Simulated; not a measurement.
Run report: ZnO2, single-point calculation

System: ZnO2 (R-3, 12 atoms in the cell).
Method: DFT PBEsol, scalar-relativistic, plane waves, PAW, PAW set soft_1, no spin polarisation.

The structure derives from a Materials Project entry. Figures and captions count atoms from 1; the log counts them from 0 in places.

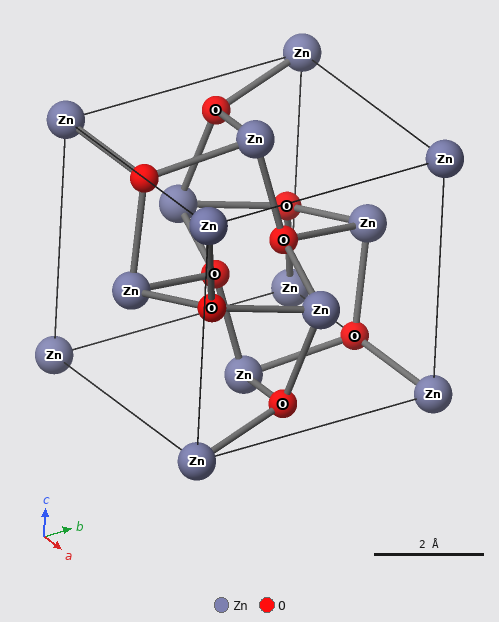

**Figure 1.** The structure (ball-and-stick view of the cell of the calculation, seen at an oblique angle).

**The input**
```yaml
crystal:
  lattice:
    - [4.997892616, 0.1226925354, 0.1226925354]
    - [0.1226925354, 4.997892616, 0.1226925354]
    - [0.1226925354, 0.1226925354, 4.997892616]
  atoms:
    - { symbol: Zn, position: [0.0, 0.5, 0.5] }
    - { symbol: Zn, position: [0.5, 0.5, 0.0] }
    - { symbol: Zn, position: [0.5, 0.0, 0.5] }
    - { symbol: Zn, position: [0.0, 0.0, 0.0] }
    - { symbol: O, position: [0.4125424092, 0.0874575908, 0.9125424092] }
    - { symbol: O, position: [0.0874575908, 0.9125424092, 0.4125424092] }
    - { symbol: O, position: [0.9125424092, 0.4125424092, 0.0874575908] }
    - { symbol: O, position: [0.5874575908, 0.5874575908, 0.5874575908] }
    - { symbol: O, position: [0.4125424092, 0.4125424092, 0.4125424092] }
    - { symbol: O, position: [0.0874575908, 0.5874575908, 0.9125424092] }
    - { symbol: O, position: [0.9125424092, 0.0874575908, 0.5874575908] }
    - { symbol: O, position: [0.5874575908, 0.9125424092, 0.0874575908] }
basis:
  ecutwfc: 520.0
kpoints:
  mp_grid: { grid: [6, 6, 6] }
hamiltonian:
  xc: pbesol
  pseudopotentials: { kind: paw, paw: { folder: soft_1 } }
scf:
  occupations: { method: gaussian, width: 0.05 }
output:
  forces: true
  stress: true
  eigenvalues: true
  write_density: true
  write_potential: true
  elf: true
  volumetric_format: npy
```

Machine: 4 threads of Intel Xeon (Sapphire Rapids), 32 GiB of memory available, shared host.

Launch command:
```bash
dft run input.yaml --threads 4 --pin off --max-ram 8192MiB --backend cpu --events-out ev --progress --plain --runs-dir out
```

**The program's output**
```
Warning: [file] the record states the generating functional pbe (its physics header spells it `PBE`), which answers neither for hamiltonian.xc's functional nor for the pbesol family's — results may be inconsistent (PPs are generated against a specific XC)
Warning: [file] the record states the generating functional pbe (its physics header spells it `PBE`), which answers neither for hamiltonian.xc's functional nor for the pbesol family's — results may be inconsistent (PPs are generated against a specific XC)
Engine: dft, x86_64-unknown-linux-gnu
Pseudopotentials: kind: paw
Pseudopotential: Zn, paw, valence charge 12, recommended cutoff 420 eV (normal), [file]
Pseudopotential: O, paw, valence charge 6, recommended cutoff 420 eV (normal), [file]
Functional definition: PBEsol
  exchange = pbesol_x
  correlation = pbesol_c
Crystal: 12 atoms, lattice volume = 124.620 Å³
Basis set: ecut = 520 eV, 3353 PW (Γ), exchange–correlation on 80×80×80 points (8 copies of the dense FFT grid, shifted against one another)
Bands: 60, of which v1, the nominal top of the filled ones, is band 48 counted from 1 (47 counted from 0)
Symmetry: 6 space group operations
Space group: R-3 (ITA 148), of the structure as read, at distance tolerance 5.0e-5 Å
k-points: 40 of 216
Non-local potential: Zn, projectors of the file, l = 0: 2, l = 1: 2, l = 2: 3, l = 3: 1
Non-local potential: O, projectors of the file, l = 0: 2, l = 1: 2, l = 2: 1
PAW form: soft (Blöchl's): semilocal exchange-correlation on the pseudo side does not see the compensation charge
PAW frozen core: Zn, regenerated for the run's functional, and the local potential with it (the file was generated under x = pbe(κ = 0.804, μ = 0.2195149727645171), c = pbe(β = 0.06672455060314922))
PAW frozen core: O, regenerated for the run's functional, and the local potential with it (the file was generated under x = pbe(κ = 0.804, μ = 0.2195149727645171), c = pbe(β = 0.06672455060314922))
PAW one-centre angular grid: Zn, 590 points (default); XC on 64 Gauss nodes
PAW one-centre angular grid: O, 110 points (default); XC on 64 Gauss nodes
Initial density: superposition of atomic densities (chi_scale 0.1, normalization cell, long waves kept (reshape's long-wave potential 0.00 eV rms))
Initial wavefunctions: pseudopotential atomic-orbital guess
Functional: x = pbesol(κ = 0.804, μ = 0.12345679012345678), c = pbesol(β = 0.046)
SCF iter   1: F=—  HF=-17607.114011 eV  |F-HF|=—  |Δ(HF+E_count)|=         —  Δρ=1.73e-1  dr2=2.26e1  ethr=3.10e-3  ⟨swp⟩=6.2  Hψ=9257  notcnv=0  defer=22
preconditioner: auto → Resta (q_TF=auto, 2.612 Å⁻¹)  ε∞=6.1  [insulator: Δε(μ)=1.506 eV  Ē_g=14.414 eV  σ=0.050 eV  W_gap=1.00  n_scr=32 (ndim 8)  ℏωp=32.6 eV  f_vac=0.000  D(μ)=0.00/eV (n_scr^D=0)  ε∞_Penn≈6.1]
SCF iter   2: F=—  HF=-17600.436757 eV  |F-HF|=—  |Δ(HF+E_count)|=    6.68e0  Δρ=6.15e-2  dr2=2.91e0  ethr=3.10e-3  ⟨swp⟩=3.0  Hψ=5109  notcnv=0  defer=200
SCF iter   3: F=—  HF=-17599.081255 eV  |F-HF|=—  |Δ(HF+E_count)|=    1.36e0  Δρ=2.77e-2  dr2=7.13e-1  ethr=3.03e-3  ⟨swp⟩=2.1  Hψ=4353  notcnv=0  defer=208
SCF iter   4: F=—  HF=-17598.907966 eV  |F-HF|=—  |Δ(HF+E_count)|=   1.73e-1  Δρ=1.33e-2  dr2=8.04e-2  ethr=7.43e-4  ⟨swp⟩=2.9  Hψ=4296  notcnv=0  defer=208
SCF iter   5: F=—  HF=-17598.963919 eV  |F-HF|=—  |Δ(HF+E_count)|=   5.60e-2  Δρ=2.79e-3  dr2=6.62e-3  ethr=8.37e-5  ⟨swp⟩=2.0  Hψ=4347  notcnv=0  defer=212
SCF iter   6: F=—  HF=-17598.961998 eV  |F-HF|=—  |Δ(HF+E_count)|=   1.92e-3  Δρ=9.16e-4  dr2=6.19e-4  ethr=6.89e-6  ⟨swp⟩=2.0  Hψ=3996  notcnv=0  defer=212
SCF iter   7: F=—  HF=-17598.962359 eV  |F-HF|=—  |Δ(HF+E_count)|=   3.61e-4  Δρ=3.14e-4  dr2=8.61e-5  ethr=6.44e-7  ⟨swp⟩=2.0  Hψ=3620  notcnv=0  defer=212
SCF iter   8: F=—  HF=-17598.962200 eV  |F-HF|=—  |Δ(HF+E_count)|=   1.58e-4  Δρ=2.68e-4  dr2=4.54e-5  ethr=8.97e-8  ⟨swp⟩=2.0  Hψ=3782  notcnv=0  defer=212
SCF iter   9: F=—  HF=-17598.962176 eV  |F-HF|=—  |Δ(HF+E_count)|=   2.42e-5  Δρ=6.48e-5  dr2=2.97e-6  ethr=4.73e-8  ⟨swp⟩=2.0  Hψ=3679  notcnv=0  defer=212
SCF iter  10: F=-17598.962176 eV  HF=-17598.962176 eV  |F-HF|=4.76e-8  |Δ(HF+E_count)|=   4.38e-7  Δρ=9.65e-6  dr2=8.77e-8  ethr=1.04e-10  ⟨swp⟩=15.4  Hψ=19550  notcnv=0
SCF 1 converged in 10 iterations: F = -17598.962176 eV  dr2 = 8.77e-8
  greatest PAW one-centre occupation: 0.993 electrons in one spin orbital (limit 2), on the Zn atom at site 3 (counted from 0), in its partial waves of l = 2
```

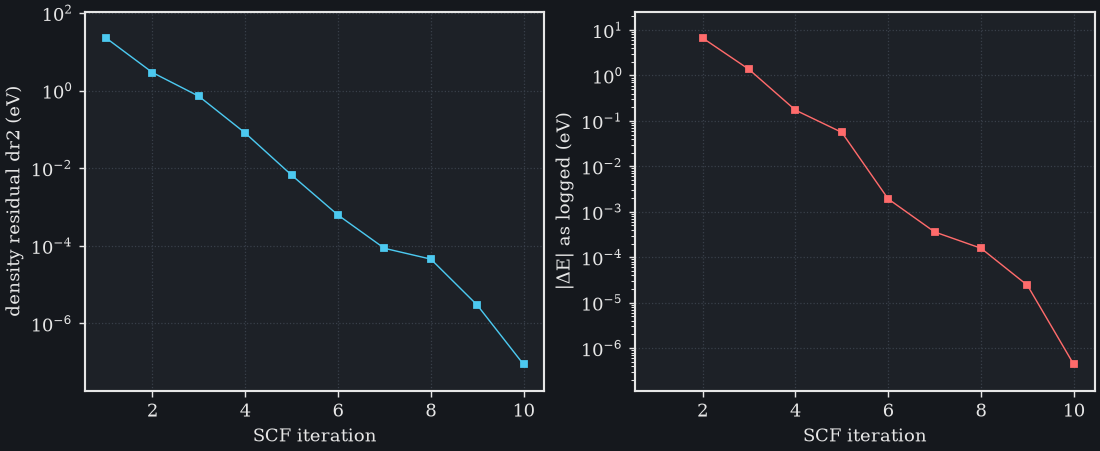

**Figure 2.** Convergence of the self-consistent field: density residual dr2 and size of the energy change against the SCF iteration. The residual falls at every step.

```
SCF converged after 10 iterations
Free energy (F): -17598.962176 eV
Harris-Foulkes:  -17598.962176 eV  (|F-HF|=4.76e-8)
Internal energy: -17598.962176 eV  (E = F + TS)
E sigma→0 (E₀):  -17598.962176 eV
Fermi energy:    8.255625 eV
--- Per-component energies (eV) ---
  E_band       = 61.970775
  E_kinetic    = 1902.296878
  E_local      = -9690.935739  (includes V_loc(G=0)·N_el)
  E_nonlocal   = 3736.102706
  E_hartree    = 3533.595461
  E_xc         = -863.340574
  E_vxc        = -913.903965  (∫ρ·V_xc dr)
  E_paw        = -8702.814121  (= ΣΔE_a)
  E_vpaw       = -2038.775581  (= ΣTr[D̂ρ^β])
  E_aug_tail   = 0.001767  (compensation charges beyond the density's cutoff)
  E_ewald      = -7517.340280
  E_core_change = 3.471727  (= ΣΔE_core)
  E_smearing   = -0.000000  (= −TS)
  E_closure    = -0.000000  (closes the sum)
  Σ components = -17598.962176   (vs F -17598.962176, Δ=0.00e0)
--- Forces (eV/Å), atoms counted from 1 ---
  atom   1  Zn    -0.00000000     0.00000000    -0.00000000
  atom   2  Zn     0.00000000     0.00000000     0.00000000
  atom   3  Zn     0.00000000     0.00000000     0.00000000
  atom   4  Zn     0.00000000    -0.00000000    -0.00000000
  atom   5  O      0.11488251     0.13334246     0.08143891
  atom   6  O      0.13334246     0.08143891     0.11488251
  atom   7  O      0.08143891     0.11488251     0.13334246
  atom   8  O     -0.82753334    -0.82753334    -0.82753334
  atom   9  O      0.82753334     0.82753334     0.82753334
  atom  10  O     -0.08143891    -0.11488251    -0.13334246
  atom  11  O     -0.13334246    -0.08143891    -0.11488251
  atom  12  O     -0.11488251    -0.13334246    -0.08143891
  max |Σ_I F_I| component: 1.94e-16 eV/Å
--- Stress (GPa, compression-positive) ---
      -10.821063      -4.597292      -4.597291
       -4.597291     -10.821063      -4.597292
       -4.597292      -4.597291     -10.821063
  P = ⅓ Tr σ = -10.8211 GPa (-108.211 kbar)
--- Band table (eV; the first three rows and the last of 40) ---
  k-point 0: bands = ["-14.2485", "-13.6620", "-13.6620", "-13.1625", "-8.6793", "-7.8929", "-7.8929", "-7.5914", "0.1394", "0.3424", "0.3424", "0.3751", "1.3843", "1.4751", "1.4751", "1.6113", "1.6113", "1.7641", "1.8715", "1.8715", "2.2727", "2.2727", "2.2820", "2.3096", "2.3096", "2.3453", "2.3453", "2.3757", "2.4300", "2.4300", "2.4513", "2.5221", "2.5221", "2.5428", "2.9970", "2.9970", "3.0373", "3.0814", "3.3393", "3.3393", "4.3758", "4.3758", "4.5864", "7.2800", "7.2800", "7.3712", "7.6897", "7.6897", "9.4206", "10.0919", "11.0754", "11.0754", "11.2708", "14.0043", "14.0043", "14.2072", "17.0685", "17.0685", "17.1902", "18.4131"]
  k-point 1: bands = ["-14.2062", "-13.6897", "-13.6571", "-13.1698", "-8.6914", "-7.8991", "-7.8879", "-7.6253", "0.1448", "0.2699", "0.3280", "0.3515", "1.2474", "1.2955", "1.4389", "1.5884", "1.6309", "1.7951", "1.8388", "1.9093", "1.9525", "2.2010", "2.2153", "2.2460", "2.3142", "2.3376", "2.3580", "2.4312", "2.4442", "2.5034", "2.5263", "2.5334", "2.6138", "2.6650", "2.9969", "3.0973", "3.1325", "3.2507", "3.4797", "3.5141", "4.4149", "4.6424", "4.8284", "7.1257", "7.2037", "7.3321", "7.4489", "7.6666", "9.2524", "10.0937", "11.0066", "11.2024", "11.4624", "13.8229", "13.9917", "14.1401", "17.0331", "17.0572", "17.2124", "17.5611"]
  k-point 2: bands = ["-14.0939", "-13.7756", "-13.6472", "-13.1818", "-8.7155", "-7.9100", "-7.8687", "-7.7029", "0.0784", "0.1085", "0.2624", "0.3619", "1.1127", "1.2781", "1.2931", "1.4373", "1.6139", "1.7310", "1.8203", "1.8727", "1.9701", "2.0945", "2.1489", "2.1637", "2.3097", "2.3429", "2.3466", "2.4308", "2.4497", "2.5180", "2.5374", "2.6960", "2.7258", "2.8311", "3.0062", "3.0954", "3.1893", "3.2409", "3.8182", "4.0834", "4.6642", "5.3045", "5.4851", "6.5593", "6.8475", "6.9397", "7.3270", "7.6142", "9.1050", "10.1216", "10.8180", "11.1550", "12.0798", "13.3364", "13.9358", "14.0249", "16.7201", "16.9525", "17.2284", "17.3947"]
  k-point 39: bands = ["-13.8293", "-13.7409", "-13.7409", "-13.1801", "-8.8966", "-8.0133", "-7.9954", "-7.9954", "0.1949", "0.2549", "0.2549", "0.3860", "0.9994", "1.0629", "1.0629", "1.0859", "1.0859", "1.1426", "1.1836", "1.1836", "2.3031", "2.3183", "2.3183", "2.3577", "2.3577", "2.3898", "2.4425", "2.4438", "2.4438", "2.5160", "2.5160", "2.5956", "3.3364", "3.4506", "3.4770", "3.4770", "4.9702", "4.9702", "5.1240", "5.1240", "5.1334", "5.1334", "5.6688", "5.8383", "5.8383", "5.8415", "6.0379", "6.0379", "9.6764", "11.1324", "11.3419", "11.3419", "13.4423", "13.6806", "13.6806", "13.8523", "14.0600", "14.0600", "14.2672", "14.9064"]
```

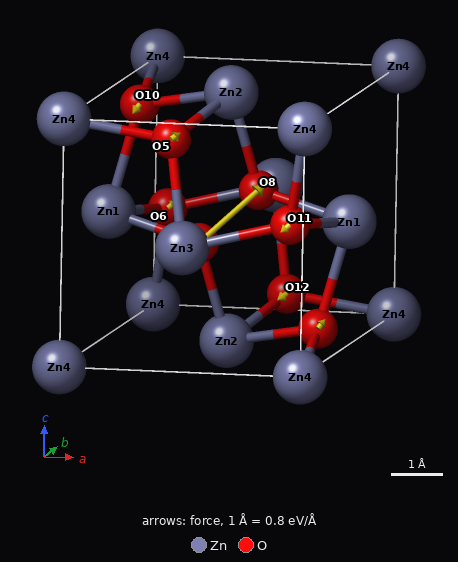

**Figure 3.** Forces on the atoms as yellow arrows (ball-and-stick view of the cell of the calculation, seen slightly off an axis; atoms are numbered from 1 in the order of the input). The largest act on O8, O9 (1.43 eV/Å). The geometry is not a stationary point of this energy.

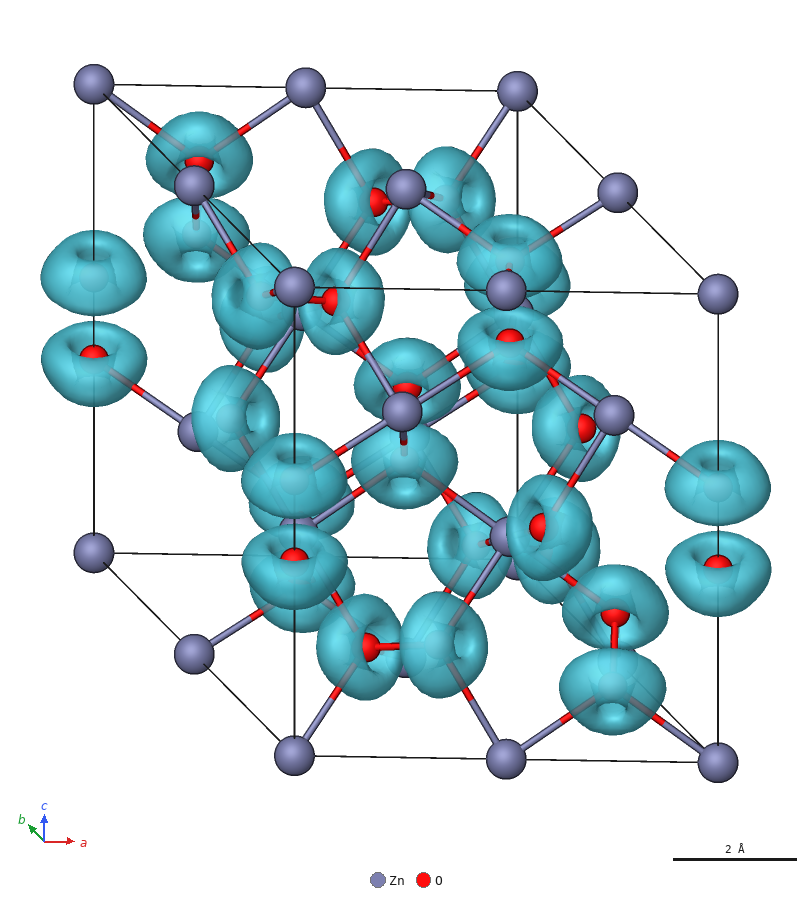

**Figure 4.** Isosurface of the electron localisation function at 0.75 (cyan), seen at an oblique angle. Core shells and regions of very low density are left out. Sticks mark near contacts. The outline is the cell set on symmetry axes. Along the contacts the grid gives the following. O–O (1.49 Å): the ELF peaks at about 0.70 between the atoms. Zn–O (2.12 Å): the ELF is about 0.20 at the midpoint. Core electrons are frozen (PAW), so the fields are smoothed inside the atomic spheres.

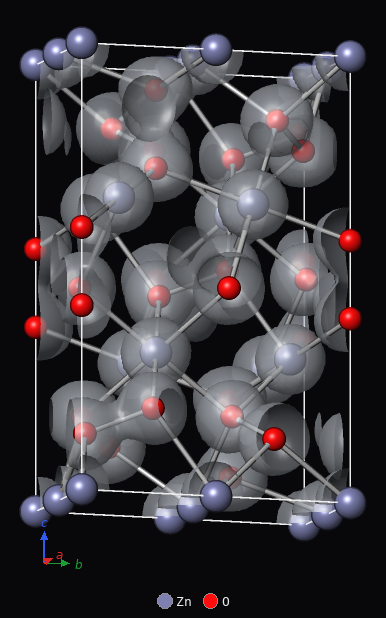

**Figure 5.** Isosurface of the valence electron density at 1 e/Å³ (grey), seen at an oblique angle. Sticks mark near contacts. The outline is the cell set on symmetry axes. At this value the density breaks into separate islands; it holds about 70 % of the electrons treated as valence. It is pinched off along the Zn–O (2.12 Å) and Zn–O (2.20 Å) contacts. On the grid the lowest density along these lines, outside the cores, is 1.7 e/Å³ (O–O, 1.49 Å), 0.44 e/Å³ (Zn–O, 2.12 Å) and 0.37 e/Å³ (Zn–O, 2.20 Å).

**Key numbers**

| quantity | value |
| --- | --- |
| outcome | converged |
| space group (tolerance 0.01 Å) | R-3 (148) |
| electrons treated | 96 |
| free energy | −17598.9622 eV |
| Fermi energy | 8.256 eV |
| gap on the k-point mesh | 1.13 eV |
| pressure | −10.82 GPa |
| largest force (length of the vector) | 1.433 eV/Å |
| wall time | 6.7 s (CPU time 25 s) |
| peak memory | 0.79 GiB |

**Remarks**

Warnings of the run: the PAW datasets were made with another functional. The cell is under a tension of 10.8 GPa at this level, so it is not at its equilibrium volume.
